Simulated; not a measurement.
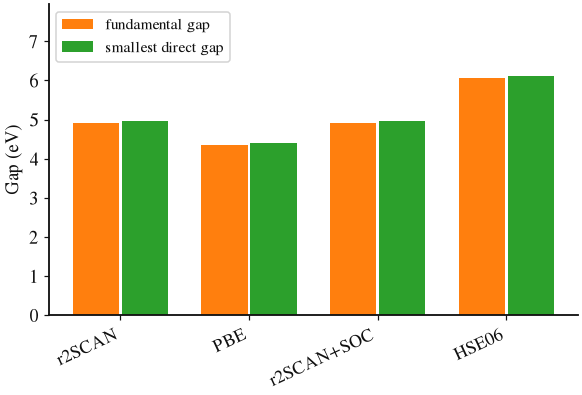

Gaps of HfO2, space group P4_2/nmc, 6 atoms in the cell, uniaxial (z) strain −4.0%, at several levels of theory on one cell (plane waves and PAW; edges over the mesh and the special points).

Q: How does the gap depend on the level, and does its kind change?

A: In rising order: PBE 4.35 eV, r2SCAN 4.91 eV, r2SCAN+SOC 4.91 eV and HSE06 6.07 eV. It is indirect at every level.

Time and hardware: 4 timed runs behind this took 3.7 to 34 s of wall time each, on 2 threads of AMD EPYC 7R13 (Zen 3), plus one NVIDIA H100 GPU for 2 of the runs. Shared hosts; development build.
